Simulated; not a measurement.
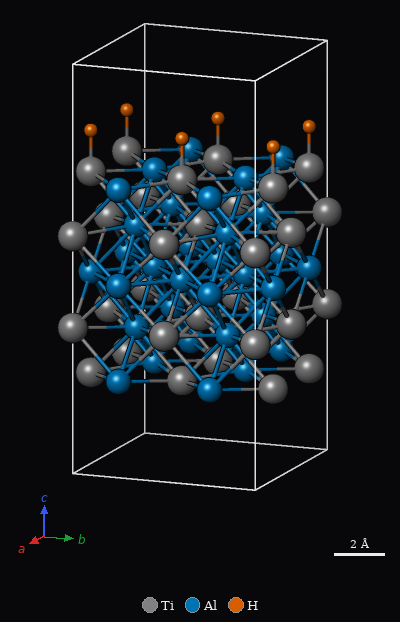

Fig. 1: The structure (ball-and-stick view of the 2 × 2 repeat of the cell, with the vacuum cut short, seen slightly off an axis). An atom can appear more than once, as a periodic image.

Single-point calculation of Ti$_{4}$Al$_{6}$H

System: Ti$_{4}$Al$_{6}$H (slab, 11 atoms in the cell).
Method: DFT, PBE, plane waves, PAW, no spin polarisation.

The structure derives from an entry of the Crystallography Open Database. Figures and captions count atoms from 1; the log counts them from 0 in places.

Input
```yaml
crystal:
  lattice:
    - [3.9332707208, 0.0, 0.0]
    - [0.0, 4.0077470558, 0.0]
    - [0.0, 0.0, 27.3583639193]
  atoms:
    - { symbol: Ti, position: [0.5, 0.0, 0.3106910934] }
    - { symbol: Al, position: [0.0, 0.5, 0.3181910708] }
    - { symbol: Al, position: [0.5, 0.5, 0.3866620404] }
    - { symbol: Ti, position: [0.0, 0.0, 0.3941620179] }
    - { symbol: Al, position: [0.5, 0.0, 0.4650086283] }
    - { symbol: Al, position: [0.0, 0.5, 0.4647598606] }
    - { symbol: Ti, position: [0.0, 0.0, 0.5346819959] }
    - { symbol: Al, position: [0.5, 0.5, 0.5433553028] }
    - { symbol: Al, position: [0.0, 0.5, 0.611787548] }
    - { symbol: Ti, position: [0.5, 0.0, 0.6181749353] }
    - { symbol: H, position: [0.5, 0.0, 0.6813365325] }
basis:
  ecutwfc: 420
kpoints:
  mp_grid: { grid: [7, 7, 1] }
hamiltonian:
  xc: pbe
scf:
  occupations: { method: gaussian, width: 0.1 }
  n_extra_bands: 8
output:
  forces: true
  eigenvalues: true
efield:
  axis: 3
  dipole_correction: true
  ramp_width: 0.04
```

Launch command:
```bash
dft run input.yaml --threads 2 --pin off --max-ram 5120MiB --backend cpu --events-out ev --progress --plain --runs-dir out
```

What the program printed
```
scf.n_extra_bands = 8 over 34 filled bands (N_el = 67.0): the run solves 42 bands
Engine: dft, x86_64-unknown-linux-gnu
Pseudopotentials: kind: paw
Pseudopotential: Ti, paw, valence charge 12, recommended cutoff 420 eV (normal), Ti.paw
Pseudopotential: Al, paw, valence charge 3, recommended cutoff 420 eV (normal), Al.paw
Pseudopotential: H, paw, valence charge 1, recommended cutoff 420 eV (normal), H.paw
Functional definition: PBE
  parameter kappa = 0.804
  parameter beta = 0.06672455060314922
  exchange = pbe_x(kappa = kappa, mu = beta*pi^2/3)
  correlation = pbe_c(beta = beta)
Crystal: 11 atoms, lattice volume = 431.265 Å³
Basis set: ecut = 420 eV, 8479 PW (Γ), exchange–correlation on 54×54×384 points (8 copies of the dense FFT grid, shifted against one another)
Bands: 42, of which v1, the nominal top of the filled ones, is band 34 counted from 1 (33 counted from 0)
Symmetry: 4 space group operations
Space group: Pmm2 (ITA 25), of the structure as read, at distance tolerance 7.6e-5 Å
k-points: 16 of 49
Non-local potential: Ti, projectors of the file, l = 0: 3, l = 1: 2, l = 2: 3, l = 3: 1
Non-local potential: Al, projectors of the file, l = 0: 2, l = 1: 2, l = 2: 1
Non-local potential: H, projectors of the file, l = 0: 2, l = 1: 1
PAW form: soft (Blöchl's): semilocal exchange-correlation on the pseudo side does not see the compensation charge
PAW one-centre angular grid: Ti, 590 points (default); XC on 64 Gauss nodes
PAW one-centre angular grid: Al, 110 points (default); XC on 64 Gauss nodes
PAW one-centre angular grid: H, 110 points (default); XC on 64 Gauss nodes
Initial density: superposition of atomic densities (neutral atoms: chi_scale 0, normalization atom), corrected by the library's trained network
Initial wavefunctions: pseudopotential atomic-orbital guess
Functional: x = pbe(κ = 0.804, μ = 0.2195149727645171), c = pbe(β = 0.06672455060314922)
SCF iter   1: F=—  HF=-13239.904592 eV  |F-HF|=—  |Δ(HF+E_count)|=         —  Δρ=4.60e-3  dr2=5.90e-1  ethr=1.77e-3  p=-0.196 e·Å  D=-8.22e-2 V/Å  ΔV_dip=2.25 eV  dr2_dipole=2.43e-2  V_vac-E_F(+/−)=6.07/3.82 eV  ⟨swp⟩=8.0  Hψ=3257  notcnv=0
efield: sawtooth ramp at fractional position 0.9760 (placed from the atoms, in the widest stretch of the axis that holds none; the zero of the levels goes with the place), width 0.0400; the density the first Hamiltonian is built on has a dipole p = -0.196 e·Å; the dipole correction subtracts the counter field D = -8.22e-2 V/Å, which shifts the + side's vacuum level by +2.25 eV against the − side's; the planar-averaged density in the ramp window peaks in size at 8.8e-6 e/Å³
preconditioner: auto → LDOS  [metal: Δε(μ)=0.021 eV  Ē_g=3.791 eV  σ=0.100 eV  W_gap=0.12  n_scr=60 (ndim 8)  ℏωp=10.6 eV  f_vac=0.526  D(μ)=8.25/eV (n_scr^D=52)  β→1.0]
SCF iter   2: F=—  HF=-13239.885405 eV  |F-HF|=—  |Δ(HF+E_count)|=   1.92e-2  Δρ=1.77e-3  dr2=1.38e-2  ethr=8.81e-4  p=-0.232 e·Å  D=-9.74e-2 V/Å  ΔV_dip=2.67 eV  dr2_dipole=1.02e-3  V_vac-E_F(+/−)=6.55/3.89 eV  ⟨swp⟩=1.9  Hψ=851  notcnv=0  defer=22
SCF iter   3: F=—  HF=-13239.885120 eV  |F-HF|=—  |Δ(HF+E_count)|=   2.85e-4  Δρ=8.00e-4  dr2=5.04e-3  ethr=2.05e-5  p=-0.236 e·Å  D=-9.90e-2 V/Å  ΔV_dip=2.71 eV  dr2_dipole=7.43e-6  V_vac-E_F(+/−)=6.58/3.87 eV  ⟨swp⟩=3.2  Hψ=1335  notcnv=0  defer=22
SCF iter   4: F=—  HF=-13239.884744 eV  |F-HF|=—  |Δ(HF+E_count)|=   3.76e-4  Δρ=1.45e-4  dr2=2.69e-4  ethr=7.52e-6  p=-0.235 e·Å  D=-9.86e-2 V/Å  ΔV_dip=2.70 eV  dr2_dipole=4.91e-6  V_vac-E_F(+/−)=6.57/3.87 eV  ⟨swp⟩=2.0  Hψ=770  notcnv=0  defer=22
SCF iter   5: F=—  HF=-13239.884765 eV  |F-HF|=—  |Δ(HF+E_count)|=   2.13e-5  Δρ=6.35e-5  dr2=4.13e-5  ethr=4.02e-7  p=-0.235 e·Å  D=-9.86e-2 V/Å  ΔV_dip=2.70 eV  dr2_dipole=2.45e-11  V_vac-E_F(+/−)=6.57/3.88 eV  ⟨swp⟩=2.1  Hψ=905  notcnv=0  defer=22
SCF iter   6: F=—  HF=-13239.885239 eV  |F-HF|=—  |Δ(HF+E_count)|=   4.74e-4  Δρ=1.08e-5  dr2=1.38e-6  ethr=6.16e-8  p=-0.235 e·Å  D=-9.87e-2 V/Å  ΔV_dip=2.70 eV  dr2_dipole=2.17e-9  V_vac-E_F(+/−)=6.57/3.88 eV  ⟨swp⟩=2.4  Hψ=1071  notcnv=0  defer=11
SCF iter   7: F=-13239.885239 eV  HF=-13239.885239 eV  |F-HF|=4.12e-8  |Δ(HF+E_count)|=   3.98e-7  Δρ=3.39e-6  dr2=9.93e-8  ethr=1.49e-10  p=-0.235 e·Å  D=-9.87e-2 V/Å  ΔV_dip=2.70 eV  dr2_dipole=9.15e-9  V_vac-E_F(+/−)=6.57/3.88 eV  ⟨swp⟩=16.1  Hψ=4069  notcnv=0
SCF 1 converged in 7 iterations: F = -13239.885239 eV  dr2 = 9.93e-8
  greatest PAW one-centre occupation: 0.999 electrons in one spin orbital (limit 2), on the Ti atom at site 9 (counted from 0), in its partial waves of l = 0
SCF converged after 7 iterations
Free energy (F): -13239.885239 eV
Harris-Foulkes:  -13239.885239 eV  (|F-HF|=4.12e-8)
Internal energy: -13239.844148 eV  (E = F + TS)
E sigma→0 (E₀):  -13239.864694 eV
Entropy (-TS):   -0.041091 eV (-3.736 meV/atom)
Fermi energy:    0.700295 eV
Dipole field:    D = -0.098748 V/Å  (p = -0.235349 e·Å, saw-weighted, corrected)
Work function:   Φ+ = 6.5757 eV   Φ− = 3.8741 eV
Levels:          The Fermi level and band energies are counted from a zero that moves with the ramp; work functions are not
--- Per-component energies (eV) ---
  E_band       = -1301.899186
  E_kinetic    = 1233.295578
  E_local      = -46284.494872  (includes V_loc(G=0)·N_el)
  E_nonlocal   = 99.969919
  E_hartree    = 22515.072039
  E_xc         = -633.484723
  E_vxc        = -667.853173  (∫ρ·V_xc dr)
  E_paw        = -6996.759842  (= ΣΔE_a)
  E_vpaw       = -707.873577  (= ΣTr[D̂ρ^β])
  E_aug_tail   = -0.000675  (compensation charges beyond the density's cutoff)
  E_efield     = 0.011620  (sawtooth field / dipole correction)
  E_vefield    = -5.082152  (∫n·V_field dr)
  E_ewald      = 16826.546808
  E_smearing   = -0.041091  (= −TS)
  E_closure    = -0.000000  (closes the sum)
  Σ components = -13239.885239   (vs F -13239.885239, Δ=0.00e0)
--- Forces (eV/Å), atoms counted from 1 ---
  atom   1  Ti     0.00000000     0.00000000     0.75226383
  atom   2  Al     0.00000000     0.00000000    -0.23961390
  atom   3  Al     0.00000000     0.00000000    -0.21326743
  atom   4  Ti     0.00000000     0.00000000    -0.29718069
  atom   5  Al     0.00000000     0.00000000     0.00012417
  atom   6  Al     0.00000000     0.00000000    -0.00341567
  atom   7  Ti     0.00000000     0.00000000    -0.01914606
  atom   8  Al     0.00000000     0.00000000     0.00096244
  atom   9  Al     0.00000000     0.00000000     0.00407275
  atom  10  Ti     0.00000000     0.00000000     0.02555547
  atom  11  H      0.00000000     0.00000000    -0.01028673
  max |Σ_I F_I| component: 6.82e-5 eV/Å
--- Band table (eV; the first three rows and the last of 16) ---
  k-point 0: bands = ["-56.4356", "-56.1185", "-56.0057", "-55.9375", "-32.8504", "-32.6332", "-32.6041", "-32.4657", "-32.3760", "-32.3756", "-32.3042", "-32.2835", "-32.2571", "-32.2279", "-32.2054", "-32.1423", "-8.9215", "-7.3317", "-6.1712", "-4.3591", "-2.6809", "-1.5755", "-1.2206", "-1.1032", "-0.8700", "-0.6216", "-0.3905", "-0.0348", "0.0515", "0.1644", "0.1979", "0.2892", "0.3162", "0.6072", "1.0482", "1.1704", "1.2483", "1.4798", "1.7723", "1.8081", "1.9540", "2.3318"]
  k-point 1: bands = ["-56.4355", "-56.1184", "-56.0055", "-55.9374", "-32.8502", "-32.6330", "-32.6068", "-32.4655", "-32.3787", "-32.3786", "-32.3039", "-32.2865", "-32.2569", "-32.2276", "-32.2052", "-32.1421", "-8.7332", "-7.1527", "-6.0242", "-4.1880", "-2.8348", "-2.3740", "-1.5917", "-1.1561", "-0.8059", "-0.6588", "-0.5566", "-0.3083", "-0.0011", "0.1111", "0.1974", "0.5016", "0.6231", "0.8464", "0.9099", "1.2217", "1.3202", "1.3671", "1.6078", "1.7160", "2.1896", "2.2862"]
  k-point 2: bands = ["-56.4353", "-56.1182", "-56.0053", "-55.9371", "-32.8497", "-32.6326", "-32.6126", "-32.4651", "-32.3854", "-32.3847", "-32.3033", "-32.2931", "-32.2564", "-32.2270", "-32.2047", "-32.1415", "-8.1823", "-6.6548", "-5.6364", "-4.3438", "-3.7132", "-2.5329", "-2.1548", "-1.6740", "-1.0159", "-0.7622", "-0.7469", "-0.3289", "-0.3032", "-0.1372", "0.1567", "0.7782", "0.7893", "1.0830", "1.2794", "1.2962", "1.3305", "1.3970", "1.5148", "1.5929", "2.1645", "2.3810"]
  k-point 15: bands = ["-56.4341", "-56.1165", "-56.0047", "-55.9371", "-32.8494", "-32.6518", "-32.6144", "-32.4856", "-32.3896", "-32.3850", "-32.3191", "-32.2988", "-32.2704", "-32.2213", "-32.1801", "-32.1565", "-5.8803", "-4.7404", "-4.5160", "-4.4376", "-3.8755", "-3.7654", "-2.9579", "-2.2820", "-2.0626", "-1.4799", "-1.2449", "-0.9848", "-0.6742", "-0.5373", "-0.1944", "0.1118", "0.3806", "0.6226", "0.9019", "0.9674", "1.3967", "1.4262", "1.9251", "2.0096", "2.1396", "2.1971"]
```

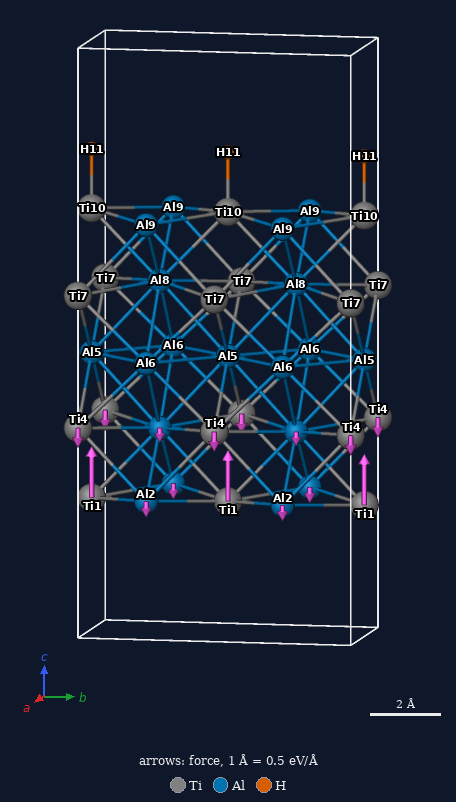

Fig. 2: Forces on the atoms as pink arrows (ball-and-stick view of the 1 × 2 repeat of the cell, with the vacuum cut short, seen slightly off an axis; atoms are numbered from 1 in the order of the input); the smallest are left out. The largest act on Ti1 (0.75 eV/Å); Ti4 (0.30 eV/Å); Al2 (0.24 eV/Å). The geometry is not a stationary point of this energy.

Summary

| quantity | value |
| --- | --- |
| outcome | converged |
| electrons treated | 67 |
| free energy | −13239.8852 eV |
| Fermi energy | 0.700 eV |
| gap on the k-point mesh | none (metallic) |
| largest force (length of the vector) | 0.752 eV/Å |
| hardware | 2 threads of Intel Xeon (Sapphire Rapids), 32 GiB of memory available, shared host |
| wall time | 11 s (CPU time 21 s) |
| peak memory | 0.73 GiB |

Notes

Settings chosen away from the usual ones: scf.n_extra_bands set to 8.
